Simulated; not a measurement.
System: CrI2 monolayer.

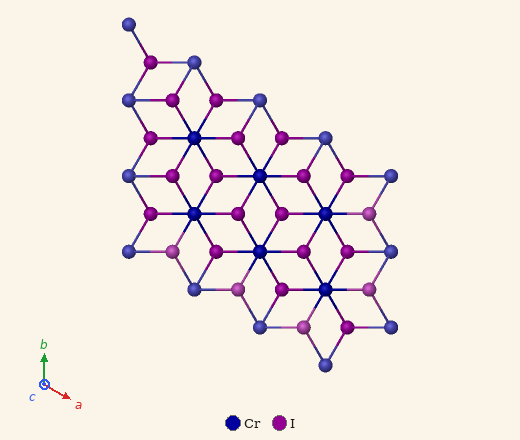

The structure (chromium blue, iodine purple). 3×1×1 cells are drawn. Some periodic images of atoms are drawn too.

The cell holds 6 atoms: 2 Cr and 4 I. Its edges and angles: a = 4.101 Å, b = 8.202 Å, c = 18.259 Å, α = 90.0°, β = 90.0°, γ = 120.0°. It derives from CrI2. one layer cut from the bulk crystal, unrelaxed, 15 A of vacuum. Vacuum lies along c.

```xyz
6
Lattice="4.1012 0.0000 0.0000 -4.1012 7.1035 0.0000 0.0000 0.0000 18.2589" Properties=species:S:1:pos:R:3
Cr    2.0506    1.1839    9.1348
Cr    0.0000    4.7356    9.1348
I     0.0000    0.0000    7.5000
I    -2.0506    3.5517    7.5000
I     0.0000    2.3678   10.7589
I    -2.0506    5.9196   10.7589
```

Method: PBEsol with U = 3.5 eV on Cr d; plane-wave spin-polarised DFT, collinear, PAW, self-consistent single point; PAW set soft_1. Settings: cutoff 420 eV, 6×3×1 k-mesh, Fermi-Dirac occupations, smearing width 0.05 eV, search for lower states off, initial order antiferro q=(0,1/2,0) +-, supercell matrix ([1, 0, 0], [0, 2, 0], [0, 0, 1]), start orbitals matrices of the lowest run so far, PAW set soft 1, starting moments 3 -3 0 0 0 0 μB. Functional: PBEsol with U = 3.5 eV on Cr d. The program's own search for lower states was off in the run that this rests on.

Question: Predict the site moment.

Opposed moments of equal size cancel, so the cell has no net moment. Symmetry leaves 3 kinds of site among the 6 atoms, and equivalent atoms carry values of equal size. Of the site moment by atom, the largest in size is 3.83 μB, on Cr1.

Site moment by atom:

| atom | site moment (μB) |
| --- | --- |
| Cr1 | 3.83 |
| Cr2 | -3.83 |
| I3 | -0.09 |
| I4 | 0.09 |
| I5 | -0.09 |
| I6 | 0.09 |

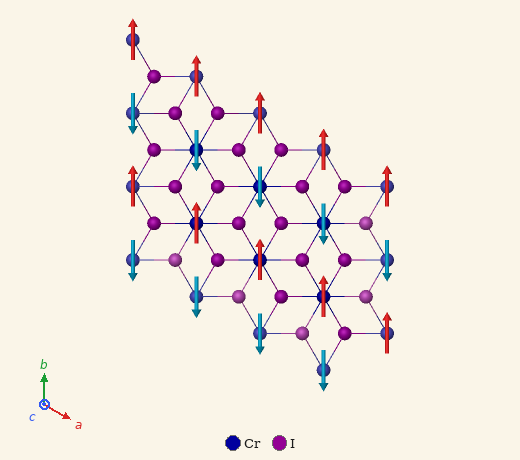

Site moment as arrows, the longest 3.83 μB. Up and down stand for the sign. Arrows give size and sign along the axis of quantisation, drawn up and down the page. The two directions have two colours. 3×1×1 cells are drawn.

Measured cost: 5.5 s on 4 threads of Intel Xeon Platinum 8488C (Sapphire Rapids), shared host (SCF, PBEsol+U, spin-polarised, CrI2, 6 atoms, k-mesh 6×3×1, cutoff 420 eV).

[Logs and program files are shortened in this print: banners, set-up blocks, solver, clock and traceback lines can be left out without a mark of their own.]

[Logs are printed without paths, hosts, clocks, repeated set-up lines and the standing remarks that a program may print on its own settings, such as how far it seeks lower states.]

[Hosts, paths, dates, database ids (printed as entryN), source tags and the programs' standing remarks are cut or masked in the printed files.]

[Where a cell is said to come from a database of computed structures, the database is the Materials Project.]
